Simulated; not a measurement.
# LiF (Fm-3m): Sc_Li, q = +1, part 2 of 2

Aim: the structure, spin and electronic states of Sc_Li in LiF (Fm-3m) with charge +1. The model is a cell of 54 host atoms with 1 Li taken out and 1 Sc put in.

Plane-wave PAW DFT, PBEsol; relaxation and single points of a defect supercell at fixed charge in a uniform background.

So far: Starting point; Geometry, PBEsol.

## (2) Geometry, PBEsol (continued)

Level of this step: plane-wave PAW DFT, PBEsol; relaxation of all atoms of a defect supercell at fixed charge in a uniform background; PAW set soft_1.

Relaxation path:

```tsv
step	energy less that of the first step (eV)	largest force component (eV/Å)
1	0.0000	2.4041
2	-0.8811	0.9269
3	-1.0150	0.6183
4	-1.2838	0.1745
5	-1.2933	0.1809
6	-1.3013	0.0421
7	-1.3024	0.0579
8	-1.3033	0.0094
```

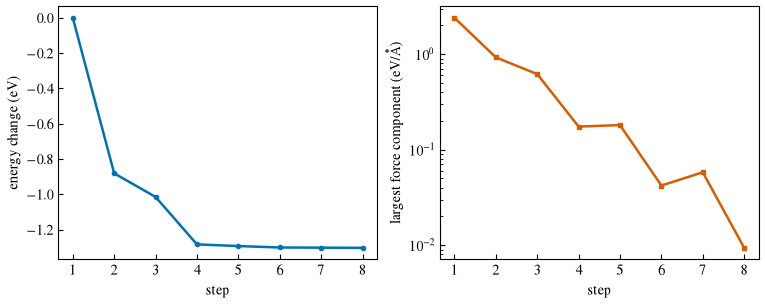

Energy and largest force along the relaxation.

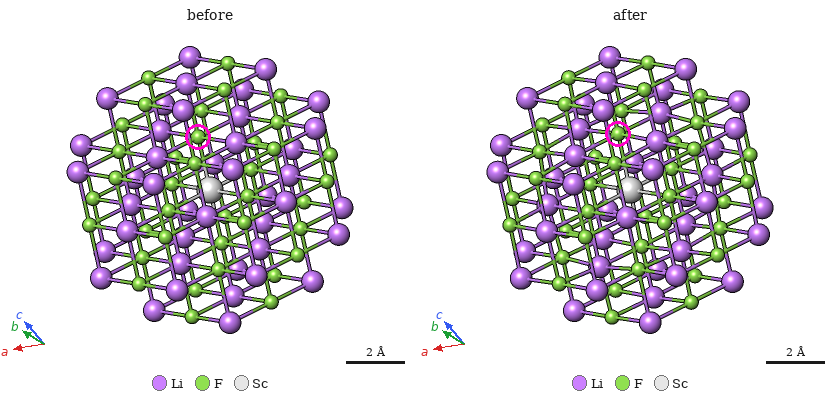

Before and after: the atoms that start within 5 Å of the centre. F34, which moves most, is ringed if it is among them.

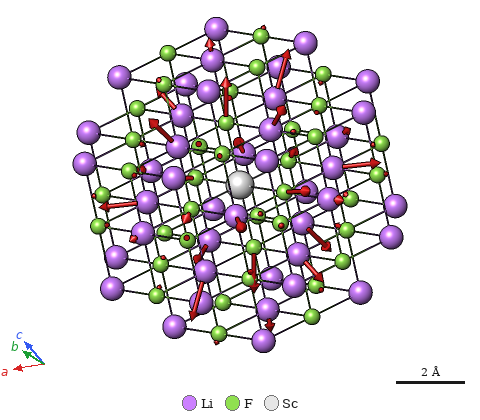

Displacements in the relaxation from the typed sites near the centre, exaggerated, the mean shift taken out; the longest in the cell stands for 0.12 Å.

The atoms that moved most (Å, from the sites as typed, ahead of the random displacement, the mean shift of all atoms taken out):

```tsv
atom	dx	dy	dz	length
F34	0.119	-0.022	-0.013	0.122
F44	-0.119	0.021	0.013	0.121
F46	-0.022	0.118	-0.015	0.121
F32	0.022	-0.118	0.015	0.121
Li13	-0.097	0.004	0.067	0.118
Li47	-0.004	0.096	-0.067	0.118
Li37	0.003	-0.096	0.067	0.118
Li35	0.096	-0.004	-0.067	0.117
```

The largest force component ends at 0.0094 eV/Å, within the tolerance of 0.02 eV/Å. The energy fell by 1.30 eV, counted from the randomly displaced start.

Neighbours of Sc51 at the end:

```tsv
atom	distance (Å)
F50	2.047
F28	2.047
F46	2.122
F32	2.122
F34	2.122
F44	2.122
Li53	2.917
Li49	2.917
Li21	2.925
Li9	2.925
Li39	2.944
Li45	2.945
Li33	2.945
Li15	2.945
Li37	2.949
Li35	2.949
```

## (3) Levels and charges at this geometry

The relaxed structure is kept and the sampling changed to a 2×2×2 shifted mesh. This run also reports how far each state near the gap is spread, and the spin density at the nuclei.

The sampling is now a 2×2×2 shifted mesh.

qp1_M1.point/input.yaml reads:

```yaml
crystal:
  checkpoint: "../qp1_M1.relax.run"
  host: checkpoint
total_charge: 1
basis:
  ecutwfc: 420
  xc_grid: 2
hamiltonian:
  xc: pbesol
  pseudopotentials: { kind: paw, paw: { folder: soft_1 }, xc_functional: pbe }
kpoints:
  mp_grid: { grid: [2, 2, 2], shift: [0.5, 0.5, 0.5] }
magnetization:
  spin_polarized: true
  initial_magnetization: 1
  spin_locking: { lock_magnetization: hard }
scf:
  occupations: { method: fermi_dirac, width: 0.01 }
  max_iter: 100
output:
  forces: true
  eigenvalues: true
  charged_corrections:
    epsilon: 2.09
    static_epsilon: 9.46
    defect_position: [0.666667, 0.666667, 0.333333]
  eigenstates: { localisation: true }
  populations: true
  efg: {}
checkpoint:
  read: "../qp1_M1.relax.run"
  write: "../qp1_M1.point.run"
  compress: false
  write_wavefunctions: false
  write_every: 100000
```

The run is started by

```console
$ dft run input.yaml --threads 4 --pin off --max-ram 7536MiB --backend cpu --events-out ev --progress --plain --runs-dir out
```

Numbers of over 12 decimals in the logs are rounded to 6 here.

Log:

```text
[...]
crystal.checkpoint: the structure is that of <dir>, a `relax` run, at its step 8: its result, under pbesol at a charge of 1 e; 54 atoms read, 1 with a starting moment; crystal.structure_sha256 for this input is
[...]
Crystal: 54 atoms, lattice volume = 434.138 Å³
Basis set: ecut = 420 eV, 8441 PW (Γ), exchange–correlation on 120×120×120 points (8 copies of the dense FFT grid, shifted against one another)
Bands: 193, of which v1, the nominal top of the filled ones, is band 139 counted from 1 (138 counted from 0)
Symmetry: 1 space group operations
[...]
k-points: 4 of 8 (time reversal used)
[...]
Stability of the state it starts from, as read at its close in the collinear treatment: not read negative (Ritz values of 1 − χ₀K, real part plus size of imaginary part, from 0.39 to 0.41, by its mixing steps under no symmetry); [...]
Starting moments: Σ|m| = 1 μB on 1 of 54 sites; this step starts from the density that it was given
[...]
iter 1 solved again at ethr=8.07e-7 eV; its pass at ethr=3.10e-3 eV (dr2=2.24e-3 eV) is discarded
[...]
SCF iter   7: F=-29089.981330 eV  HF=-29089.981330 eV  |F-HF|=2.33e-8  |Δ(HF+E_count)|=   1.98e-8  Δρ=2.55e-6 (↑2.55e-6 ↓2.52e-6)  dr2=8.79e-8  dr2_m=5.71e-10  M=1.000 μB ∫|m|=1.063 μB  ethr=3.61e-11  ⟨swp⟩=8.9  Hψ=6945  notcnv=0
SCF 1 converged in 7 iterations: F = -29089.981330 eV  dr2 = 8.79e-8
[...]
SCF converged after 7 iterations
[...]
Magnetization: 1.0000 μB (139.0000 up, 138.0000 down)
Absolute magnetization: 1.0568 μB (∫|ρ↑−ρ↓|, with the PAW one-centre terms)
[...]
Per-site moments (μB) at R_I (Å): [(-2.6087657970419806e-5, 0.814053), (0.000188658, 0.801369), (4.041604527061403e-5, 0.824810), [... 51 left out ...]
Free energy (F): -29089.981330 eV
[...]
Internal energy: -29089.981330 eV  (E = F + TS)
E sigma→0 (E₀):  -29089.981330 eV
Entropy (-TS):   -0.000000 eV (-0.000 meV/atom)
Fermi energy:    9.267667 (↑ 9.267667, ↓ 5.644578) eV
[...]
--- Forces (eV/Å), atoms counted from 1 ---
  atom   1  Li     0.00005159     0.00002227    -0.00490346
  atom   2  F     -0.00125384    -0.00234711     0.00007099
  [... 6 atoms left out ...]
  atom   9  Li     0.00222365    -0.00088102    -0.00122390
  [... 18 atoms left out ...]
  atom  28  F     -0.01525431    -0.01829696    -0.01462367
  [... 3 atoms left out ...]
  atom  32  F     -0.00575879    -0.01852817    -0.01619438
  [... 1 atom left out ...]
  atom  34  F      0.01444288     0.00566803     0.01246444
  [... 9 atoms left out ...]
  atom  44  F     -0.01447178    -0.00471084    -0.01219981
  [... 1 atom left out ...]
  atom  46  F      0.00605725     0.01933374     0.01652008
  [... 2 atoms left out ...]
  atom  49  Li    -0.00045573    -0.00100676     0.00772660
  atom  50  F      0.01513571     0.01902921     0.01451996
  atom  51  Sc    -0.00070802     0.00024763    -0.00050797
  [... 1 atom left out ...]
  atom  53  Li     0.00034269     0.00115235    -0.00782780
  [... 1 atom left out ...]
  max |Σ_I F_I| component: 7.63e-7 eV/Å
--- PAW observables at the nuclei: V_zz in 10²¹ V/m², potentials from the cell's mean, atoms counted from 1 ---
  [... 16 lines on atoms farther from the defect left out ...]
  atom   9  Li V_zz =    +0.057875   η = 0.3188   by run symmetry: allowed
            electrostatic potential = -167.245546 V   contact ρ = 93.004547 e/Å³   contact ρ_s (e/Å³): all electrons +0.000307, valence +0.000418
  [... 36 lines on atoms farther from the defect left out ...]
  atom  28  F  V_zz =    +0.353871   η = 0.3407   by run symmetry: allowed
[...]
atom  32  F  V_zz =    -1.997757   η = 0.3754   by run symmetry: allowed
[...]
atom  34  F  V_zz =    -2.001307   η = 0.3761   by run symmetry: allowed
[...]
atom  44  F  V_zz =    -2.000711   η = 0.3760   by run symmetry: allowed
[...]
atom  46  F  V_zz =    -1.997802   η = 0.3753   by run symmetry: allowed
[...]
atom  49  Li V_zz =    +0.055792   η = 0.2010   by run symmetry: allowed
[...]
atom  50  F  V_zz =    +0.353466   η = 0.3474   by run symmetry: allowed
[...]
atom  51  Sc V_zz =    +3.757195   η = 0.1640   by run symmetry: allowed
[...]
atom  53  Li V_zz =    +0.055758   η = 0.2044   by run symmetry: allowed
[...]
--- Charged-cell corrections in eV (Makov–Payne, q = +1.000 e, ε = 2.090 of the electrons, 9.460 with the ions) ---
[...]
E_corr1          = +1.314032  (monopole, q²α_M/2εL)
  F Makov-Payne    = n/a  (the rows are of the electrons' constant alone; dft place-levels tells what screens the charge)
[...]
--- Band table (eV; the first three rows and the last of 8) ---
[...]
[... further k-points left out ...]
--- Löwdin populations: 54 sites ---
  site symbol       q [e]    m [muB]
     0     Li      2.2168     0.0000
     1      F      7.7179    -0.0000
  [... 6 atoms left out ...]
     8     Li      2.2175     0.0008
  [... 18 atoms left out ...]
    27      F      7.5854    -0.0043
  [... 3 atoms left out ...]
    31      F      7.6149     0.0102
  [... 1 atom left out ...]
    33      F      7.6150     0.0102
  [... 9 atoms left out ...]
    43      F      7.6151     0.0102
  [... 1 atom left out ...]
    45      F      7.6149     0.0102
  [... 2 atoms left out ...]
    48     Li      2.2168     0.0012
    49      F      7.5854    -0.0043
    50     Sc     10.1439     0.9410
  [... 1 atom left out ...]
    52     Li      2.2168     0.0012
  [... 1 atom left out ...]
  spilling = 0.005566 (of n_electrons = 277.000000)
```

Run time: 93 s. Hardware: 4 threads of Arm Neoverse N1, shared host; peak memory 2 GiB; 5.7 min of CPU time.

Under PBEsol at a 2×2×2 shifted mesh the largest force component on this structure is 0.02 eV/Å.

From eigenstates.tsv, first k-point; energies on the run's zero. The participation number counts the atoms that a state is spread over, of 54; bands count from 0.

```tsv
spin	band	energy (eV)	occupation	participation	largest share on	share
down	132	1.329	1.00	20.5	F54	0.09
down	133	1.333	1.00	16.3	F54	0.12
down	134	1.362	1.00	21.6	F52	0.07
down	135	1.373	1.00	17.6	F4	0.09
down	136	1.456	1.00	24.5	F48	0.06
down	137	1.459	1.00	23.6	F6	0.06
down	138	9.845	0.00	1.9	Sc51	0.73
down	139	9.848	0.00	1.9	Sc51	0.72
down	140	10.554	0.00	4.4	Sc51	0.46
down	141	10.623	0.00	11.2	Sc51	0.27
down	142	11.739	0.00	41.6	Sc51	0.08
up	133	1.327	1.00	16.2	F54	0.12
up	134	1.360	1.00	21.4	F52	0.07
up	135	1.372	1.00	17.4	F4	0.09
up	136	1.454	1.00	24.2	F48	0.06
up	137	1.458	1.00	23.5	F6	0.06
up	138	9.113	1.00	1.9	Sc51	0.73
up	139	9.417	0.00	1.9	Sc51	0.73
up	140	9.429	0.00	1.8	Sc51	0.73
up	141	10.472	0.00	36.1	Sc51	0.08
up	142	11.506	0.00	3.5	Sc51	0.53
up	143	11.739	0.00	23.4	Sc51	0.16
```

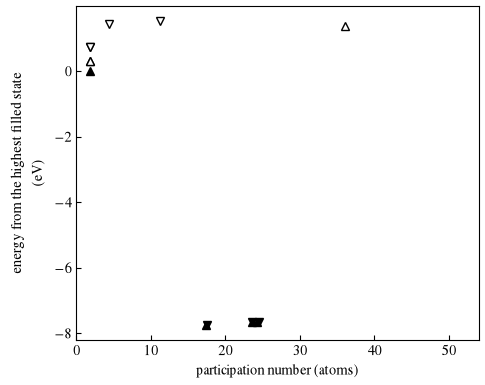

States next to the filling edge at the first k-point: energy against spread. Filled marks are occupied, open marks empty; triangles up and down are the spins.

Under PBEsol at the first k-point of a 2×2×2 shifted mesh, the highest filled state is spin up, spread over 2 of 54 atoms, and the lowest empty one, 0.30 eV above it, is spin up, spread over 2 of 54 atoms.

Valence electrons by atom (Löwdin), nearest atoms first, with the excess over far atoms of the same element, which can also hold differences between inequivalent host sites (the log counts sites from 0):

```tsv
atom	distance from the centre (Å)	electrons	excess
Sc51	0.00	10.144	-
F50	2.04	7.585	-0.133
F28	2.05	7.585	-0.133
F46	2.12	7.615	-0.103
F44	2.12	7.615	-0.103
F32	2.12	7.615	-0.103
F34	2.12	7.615	-0.103
Li53	2.92	2.217	-0.001
```

The largest moments in the atoms' spheres: Sc51 0.54, F34 0.01, F44 0.01, F46 0.01, F32 0.01, F50 0.00 μB.

Isotropic hyperfine couplings from the contact spin densities (Fermi contact term with core polarisation, no dipolar part), the largest:

```tsv
atom	isotope	distance from the centre (Å)	contact spin density (e/Å³)	A (MHz)
Sc51	45Sc	0.00	-0.765	-123.3
F52	19F	3.45	0.0319	19.9
F26	19F	3.45	0.0319	19.9
F2	19F	4.48	0.0139	8.7
F4	19F	4.48	0.0139	8.7
F34	19F	2.12	-0.0136	-8.5
F44	19F	2.12	-0.0136	-8.5
F46	19F	2.12	-0.0136	-8.5
F32	19F	2.12	-0.0136	-8.4
F54	19F	3.45	0.0113	7.1
```

From the caveats of place-levels on the PBEsol run of this state at a 2×2×2 shifted mesh, each cut to its opening words:

- charge +1 (1 μB): its alignment with the host at atomic sites is doubtful: the cell is too small to show whether the defect's potential has decayed: take a larger one

## (4) Summary of results

| Item | Value |
| --- | --- |
| charge | +1 |
| total moment | 1.00 μB, locked in the input |
| energy gained in the first finished relaxation of this state as set up | 1.30 eV, from the randomly displaced start |
| largest displacement from the ideal sites | 0.12 Å |
| neighbours of Sc51 | F 2.05, F 2.05, F 2.12, F 2.12, F 2.12, F 2.12 Å |
| correction by place-levels, image charge and alignment (PBEsol) | 0.77 eV |
| move of Sc51 off its site | 0.00 Å |
| highest filled state at the first k-point | spin up, spread over 2 of 54 atoms |
| lowest empty state at the first k-point | 0.30 eV above it, spin up, spread over 2 of 54 atoms |
| largest contact hyperfine coupling | -123 MHz (45Sc, Sc51) |

What this shows: At charge +1 the cell relaxes by 1.30 eV from its start (a figure that depends in part on that start) in its first finished relaxation; after the last one (PBEsol) atoms stand up to 0.12 Å from the ideal sites; at the first k-point the highest filled state is spread over 2 of 54 atoms and the lowest empty one lies 0.30 eV above it. place-levels (PBEsol) holds charge +1 at 1 μB, and puts (+2/+1) at 6.02 eV and (+1/0) at 7.88 eV above the valence top, with a gap of 9.06 eV. The energy fell by 1.303 eV from the randomly displaced start; against the sites as typed, F34 ends farthest off, by 0.12 Å, once the mean shift is taken out. Against a neutral run at the same places, place-levels reads the difference in charge as narrow (1.01 Å where it is widest against the cell, wide from 1.20 Å); the carrier so read can be that of either run. What this leaves open: the images are only 8.5 Å apart; PBEsol makes the gap too small and tends to spread out bound carriers.

[Logs are printed without paths, hosts, clocks, repeated set-up lines and the standing remarks that a program may print on its own settings, such as how far it seeks lower states.]

[Hosts, paths, dates, database ids (printed as entryN), source tags and the programs' standing remarks are cut or masked in the printed files.]

[A defect's name tells the site on which it was built; relaxed atoms can leave that site.]

[For some hosts the program warned that the k-mesh of the response run may be too coarse for force constants and the static dielectric constant; such warnings are not shown here.]
